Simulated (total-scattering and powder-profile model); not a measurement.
# Peak widths in the powder pattern of KF: size and strain

Carobbiite (KF) in the cubic space group Fm3̄m, with a = 5.344 Å. The lines were simulated for X-rays of 0.4959 Å with everything equal but the crystallites: large ones, ones of 100 nm and 30 nm, and ones with a microstrain of 0.4 %. The left panel shows the shape that the simulation gives one line, without its neighbours; the right one shows the widths of all lines.

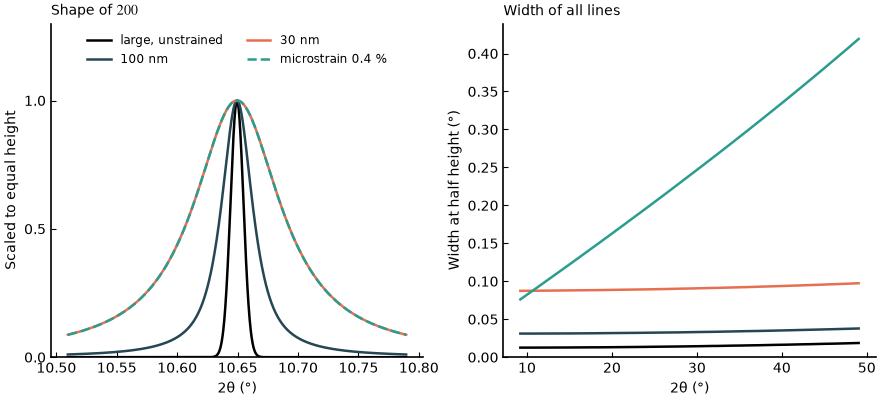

(200) at 10.6° is 0.013° wide for large, unstrained crystallites, which is the instrument's share, and 0.087° for crystallites of 30 nm. Scherrer's formula D = 0.9λ/(β cos θ), with the difference of 0.075° as β, gives 34 nm against the 30 nm put in; the two widths don't simply add, since the instrument's part is Gaussian and that of the size Lorentzian. Microstrain, a spread of the lattice constants, broadens lines by 4ε tan θ and so acts most at high angles (0.076° to 0.419° wide over this range at 0.4 %), while the size broadens them by 1/cos θ, nearly evenly at low angles. That difference tells the two apart.
